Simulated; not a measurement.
Ga₂O₃: single-point calculation

Ga₂O₃ (R-3c, 10 atoms in the cell), computed with DFT, PBE, plane waves, PAW, no spin polarisation.

The structure derives from a Materials Project entry.

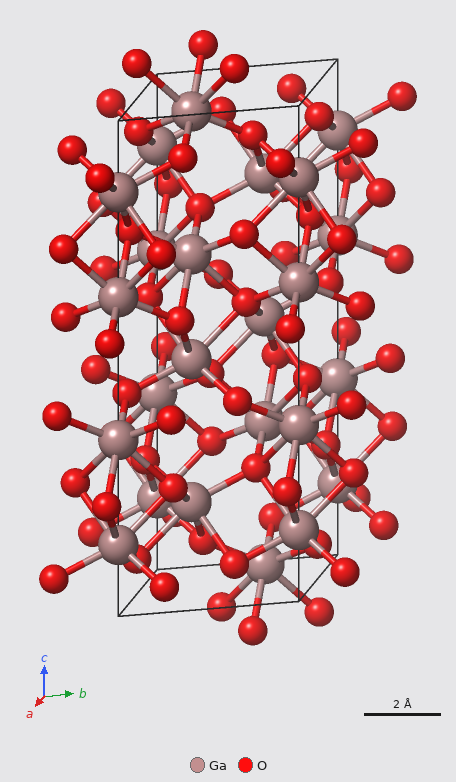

**Figure 1.** The structure as given in the input (ball-and-stick view of the cell 3 times as large as that of the calculation, set on its symmetry axes, seen slightly off an axis; bonded neighbours outside the cell are drawn too). An atom can appear more than once, as a periodic image. Near neighbours in the periodic cell (some may lie outside the picture): Ga has 6 O at 1.95 to 2.10 Å; O has 4 Ga at 1.95 to 2.10 Å.

## Key numbers

```csv
quantity,value
outcome,converged
space group (tolerance 0.01 Å),R-3c (167)
electrons treated,88
free energy,−18539.8142 eV
Fermi energy,9.789 eV
gap on the k-point mesh,2.42 eV
pressure,0.02 GPa
largest force (length of the vector),under 0.001 eV/Å
hardware,"4 threads of Intel Xeon @ 3.00GHz (Skylake/Cascade Lake), 32 GiB of memory available, shared host"
wall time,4.1 s (CPU time 15 s)
peak memory,0.65 GiB
```

## Notes

Settings chosen away from the usual ones: kpoints.mp_grid.grid set to [8, 8, 8] (from [6, 6, 6]).

## Input
```yaml
crystal:
  lattice:
    - [2.5288071889, 1.4600075112, 4.5408731719]
    - [-2.5288071889, 1.4600075112, 4.5408731719]
    - [0.0, -2.9200150225, 4.5408731719]
  atoms:
    - { symbol: Ga, position: [0.8558438243, 0.8558438243, 0.8558438243] }
    - { symbol: Ga, position: [0.6441561757, 0.6441561757, 0.6441561757] }
    - { symbol: Ga, position: [0.1441561757, 0.1441561757, 0.1441561757] }
    - { symbol: Ga, position: [0.3558438243, 0.3558438243, 0.3558438243] }
    - { symbol: O, position: [0.75, 0.4468728988, 0.0531271012] }
    - { symbol: O, position: [0.4468728988, 0.0531271012, 0.75] }
    - { symbol: O, position: [0.0531271012, 0.75, 0.4468728988] }
    - { symbol: O, position: [0.25, 0.5531271012, 0.9468728988] }
    - { symbol: O, position: [0.9468728988, 0.25, 0.5531271012] }
    - { symbol: O, position: [0.5531271012, 0.9468728988, 0.25] }
basis:
  ecutwfc: 420
kpoints:
  mp_grid: { grid: [8, 8, 8] }
hamiltonian:
  xc: pbe
scf:
  occupations: { method: gaussian, width: 0.02 }
output:
  forces: true
  eigenvalues: true
  stress: true
```

Run as:
```bash
dft run input.yaml --threads 4 --pin off --max-ram 10240MiB --backend cpu --events-out ev --progress --plain --runs-dir out
```

## What the program printed
```
Engine: dft, x86_64-unknown-linux-gnu
Pseudopotentials: kind: paw
Pseudopotential: Ga, paw, valence charge 13, recommended cutoff 420 eV (normal), Ga.paw
Pseudopotential: O, paw, valence charge 6, recommended cutoff 420 eV (normal), O.paw
Functional definition: PBE
  parameter kappa = 0.804
  parameter beta = 0.06672455060314922
  exchange = pbe_x(kappa = kappa, mu = beta*pi^2/3)
  correlation = pbe_c(beta = beta)
Crystal: 10 atoms, lattice volume = 100.592 Å³
Basis set: ecut = 420 eV, 1929 PW (Γ), exchange–correlation on 80×80×80 points (8 copies of the dense FFT grid, shifted against one another)
Bands: 54, of which v1, the nominal top of the filled ones, is band 44 counted from 1 (43 counted from 0)
Symmetry: 12 space group operations
Space group: R-3c (ITA 167), of the structure as read, at distance tolerance 4.7e-5 Å
k-points: 65 of 512
Non-local potential: Ga, projectors of the file, l = 0: 2, l = 1: 2, l = 2: 3, l = 3: 1
Non-local potential: O, projectors of the file, l = 0: 2, l = 1: 2, l = 2: 1
PAW form: soft (Blöchl's): semilocal exchange-correlation on the pseudo side does not see the compensation charge
PAW one-centre angular grid: Ga, 590 points (default); XC on 64 Gauss nodes
PAW one-centre angular grid: O, 110 points (default); XC on 64 Gauss nodes
Initial density: superposition of atomic densities (neutral atoms: chi_scale 0, normalization atom), corrected by the library's trained network
Initial wavefunctions: pseudopotential atomic-orbital guess
Functional: x = pbe(κ = 0.804, μ = 0.2195149727645171), c = pbe(β = 0.06672455060314922)
SCF iter   1: F=—  HF=-18539.813472 eV  |F-HF|=—  |Δ(HF+E_count)|=         —  Δρ=1.06e-3  dr2=2.80e-4  ethr=1.77e-3  ⟨swp⟩=6.2  Hψ=12849  notcnv=0  defer=8
preconditioner: auto → Resta (q_TF=auto, 2.668 Å⁻¹)  ε∞=4.8  [insulator: Δε(μ)=2.415 eV  Ē_g=17.813 eV  σ=0.020 eV  W_gap=1.00  n_scr=26 (ndim 8)  ℏωp=34.7 eV  f_vac=0.017  D(μ)=0.00/eV (n_scr^D=0)  ε∞_Penn≈4.8]
SCF iter   2: F=—  HF=-18539.813776 eV  |F-HF|=—  |Δ(HF+E_count)|=   3.05e-4  Δρ=5.81e-4  dr2=7.62e-5  ethr=3.18e-7  ⟨swp⟩=2.7  Hψ=7681  notcnv=0  defer=204
SCF iter   3: F=—  HF=-18539.814207 eV  |F-HF|=—  |Δ(HF+E_count)|=   4.30e-4  Δρ=1.77e-4  dr2=1.47e-5  ethr=8.66e-8  ⟨swp⟩=2.0  Hψ=6063  notcnv=0  defer=81
automatic band count: iteration 3 solves 52 bands in place of 54: the levels show a gap, and the empty bands left out lie too high to hold charge; the band table lists the bands solved (type scf.n_extra_bands for more)
SCF iter   4: F=—  HF=-18539.814215 eV  |F-HF|=—  |Δ(HF+E_count)|=   7.82e-6  Δρ=4.58e-5  dr2=1.03e-6  ethr=1.67e-8  ⟨swp⟩=2.0  Hψ=5673  notcnv=0  defer=81
SCF iter   5: F=—  HF=-18539.814217 eV  |F-HF|=—  |Δ(HF+E_count)|=   2.81e-6  Δρ=1.34e-5  dr2=1.19e-7  ethr=1.17e-9  ⟨swp⟩=2.0  Hψ=6054  notcnv=0  defer=81
SCF iter   6: F=-18539.814218 eV  HF=-18539.814218 eV  |F-HF|=1.48e-9  |Δ(HF+E_count)|=   3.51e-7  Δρ=5.87e-6  dr2=2.75e-8  ethr=1.14e-10  ⟨swp⟩=8.2  Hψ=13875  notcnv=0
SCF 1 converged in 6 iterations: F = -18539.814218 eV  dr2 = 2.75e-8
  greatest PAW one-centre occupation: 0.998 electrons in one spin orbital (limit 2), on the Ga atom at site 3 (counted from 0), in its partial waves of l = 2
```

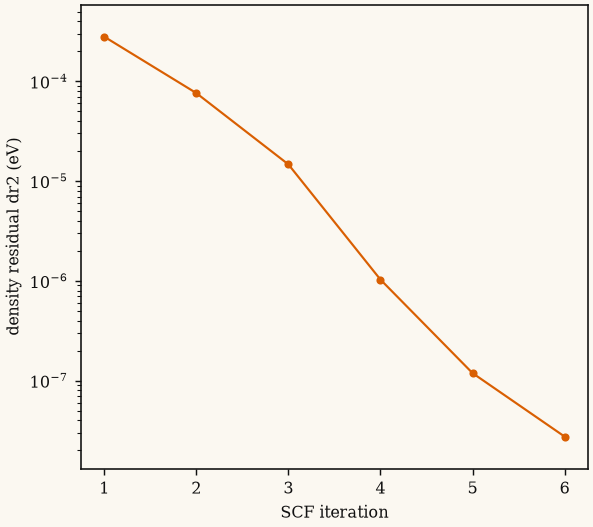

**Figure 2.** Convergence of the self-consistent field: density residual dr2 against the SCF iteration. The residual falls at every step.

```
SCF converged after 6 iterations
Free energy (F): -18539.814218 eV
Harris-Foulkes:  -18539.814218 eV  (|F-HF|=1.48e-9)
Internal energy: -18539.814218 eV  (E = F + TS)
E sigma→0 (E₀):  -18539.814218 eV
Fermi energy:    9.788787 eV
--- Per-component energies (eV) ---
  E_band       = -38.831712
  E_kinetic    = 1517.076974
  E_local      = -8663.601966  (includes V_loc(G=0)·N_el)
  E_nonlocal   = 2022.689230
  E_hartree    = 3902.262273
  E_xc         = -711.188482
  E_vxc        = -788.851867  (∫ρ·V_xc dr)
  E_paw        = -8946.012554  (= ΣΔE_a)
  E_vpaw       = -1930.670714  (= ΣTr[D̂ρ^β])
  E_aug_tail   = 0.014255  (compensation charges beyond the density's cutoff)
  E_ewald      = -7661.053949
  E_smearing   = -0.000000  (= −TS)
  E_closure    = -0.000000  (closes the sum)
  Σ components = -18539.814218   (vs F -18539.814218, Δ=0.00e0)
--- Forces (eV/Å), atoms counted from 1 ---
  atom   1  Ga    -0.00000000    -0.00000000     0.00005992
  atom   2  Ga    -0.00000000     0.00000000    -0.00005992
  atom   3  Ga     0.00000000     0.00000000    -0.00005992
  atom   4  Ga     0.00000000    -0.00000000     0.00005992
  atom   5  O      0.00007247    -0.00012552    -0.00000000
  atom   6  O     -0.00014494    -0.00000000     0.00000000
  atom   7  O      0.00007247     0.00012552     0.00000000
  atom   8  O     -0.00007247     0.00012552     0.00000000
  atom   9  O     -0.00007247    -0.00012552    -0.00000000
  atom  10  O      0.00014494    -0.00000000     0.00000000
  max |Σ_I F_I| component: 1.04e-17 eV/Å
--- Stress (GPa, compression-positive) ---
        0.018039       0.000000       0.000000
        0.000000       0.018039      -0.000000
        0.000000      -0.000000       0.021725
  P = ⅓ Tr σ = 0.0193 GPa (0.193 kbar)
--- Band table (eV; the first three rows and the last of 65) ---
  k-point 0: bands = ["-10.0741", "-8.2344", "-8.2344", "-8.1990", "-8.1840", "-8.1840", "-4.1440", "-4.1440", "-4.0646", "-4.0646", "-4.0035", "-3.9686", "-3.9304", "-3.9304", "-3.9005", "-3.9005", "-3.8575", "-3.8575", "-3.7887", "-3.7884", "-3.7884", "-3.7873", "-3.5602", "-3.5602", "-3.0045", "-3.0045", "1.5903", "2.2724", "3.5558", "3.5558", "4.5437", "4.7402", "5.1726", "5.1726", "5.4742", "7.6021", "7.6021", "8.0846", "8.0846", "8.2795", "8.2795", "8.2869", "8.3645", "8.3645", "10.9983", "14.9155", "15.1678", "17.1136", "18.4529", "18.4600", "18.4600", "19.3051"]
  k-point 1: bands = ["-10.0075", "-8.2923", "-8.2380", "-8.2367", "-8.1911", "-8.1703", "-4.1356", "-4.1350", "-4.0628", "-4.0598", "-4.0034", "-3.9711", "-3.9270", "-3.9265", "-3.9059", "-3.9016", "-3.8645", "-3.8597", "-3.7970", "-3.7906", "-3.7873", "-3.7554", "-3.5784", "-3.5588", "-3.0650", "-3.0226", "1.6790", "2.2406", "3.2974", "3.8456", "4.3003", "5.0098", "5.1397", "5.5614", "5.8546", "7.1383", "7.5625", "7.8226", "7.9788", "8.0740", "8.1130", "8.2169", "8.4215", "8.4878", "11.5391", "14.8572", "15.3671", "16.9084", "17.7421", "18.4106", "19.0305", "19.0708"]
  k-point 2: bands = ["-9.8153", "-8.4969", "-8.2601", "-8.2480", "-8.2028", "-8.1775", "-4.1165", "-4.1087", "-4.0534", "-4.0527", "-4.0022", "-3.9735", "-3.9272", "-3.9197", "-3.9159", "-3.9130", "-3.8711", "-3.8622", "-3.8154", "-3.7939", "-3.7851", "-3.6726", "-3.6258", "-3.5486", "-3.2037", "-3.0855", "1.9190", "2.2998", "2.8826", "4.1416", "4.4372", "5.0933", "5.7124", "6.1117", "6.3766", "6.4254", "7.1844", "7.2100", "7.7096", "7.9115", "8.0114", "8.0644", "8.4181", "8.5574", "12.5983", "14.7522", "15.5703", "16.4061", "17.3523", "18.0187", "19.1992", "19.6964"]
  k-point 64: bands = ["-9.2475", "-9.2475", "-8.2115", "-8.2115", "-8.2115", "-8.2115", "-4.0702", "-4.0702", "-4.0702", "-4.0702", "-4.0541", "-4.0541", "-3.9419", "-3.9419", "-3.9419", "-3.9419", "-3.8016", "-3.8016", "-3.8016", "-3.8016", "-3.7343", "-3.7343", "-3.3603", "-3.3603", "-3.3603", "-3.3603", "2.5709", "2.5709", "4.2922", "4.2922", "4.8370", "4.8370", "4.8370", "4.8370", "6.2189", "6.2189", "7.1826", "7.1826", "7.1826", "7.1826", "8.3048", "8.3048", "8.3048", "8.3048", "14.0804", "14.0804", "16.0875", "16.0875", "17.7967", "17.7967", "19.8402", "19.8402"]
```
